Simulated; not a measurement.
# Relaxation around a Be vacancy in BeH₂

A Be vacancy in BeH₂, a crystal with space group Ibam: charge state +1, in a supercell of 71 atoms whose total spin moment was set to 3 μB. The atoms were relaxed with PBEsol.

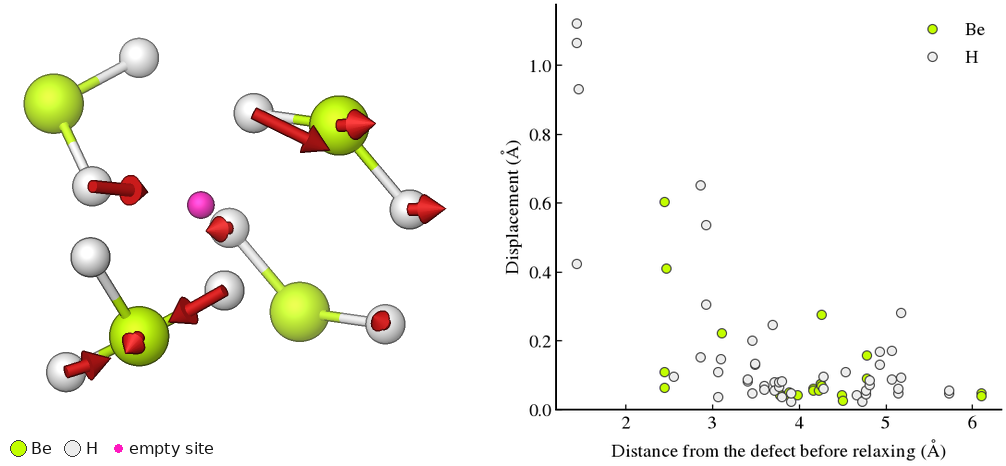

Left: the surroundings of the defect before relaxing, with arrows that show the displacements. Right: how far each atom moves.

The nearest neighbours of the empty site are four H. Some of them move toward it and others away: H from 1.43–1.45 Å to 1.01–1.85 Å. Most of their motion is sideways: the closest two of them approach each other from 2.32 to 0.96 Å. The largest displacement is 1.12 Å; beyond 4.0 Å, half the shortest distance between a defect and its periodic image, no atom moves by more than 0.29 Å.

The run (relaxation of atoms, PBEsol, spin-polarised, Be23H48, 71 atoms, charge +1, k-mesh 1×1×1, cutoff 420 eV) took 3.3 min on 2 threads of Arm Neoverse V1, shared host.
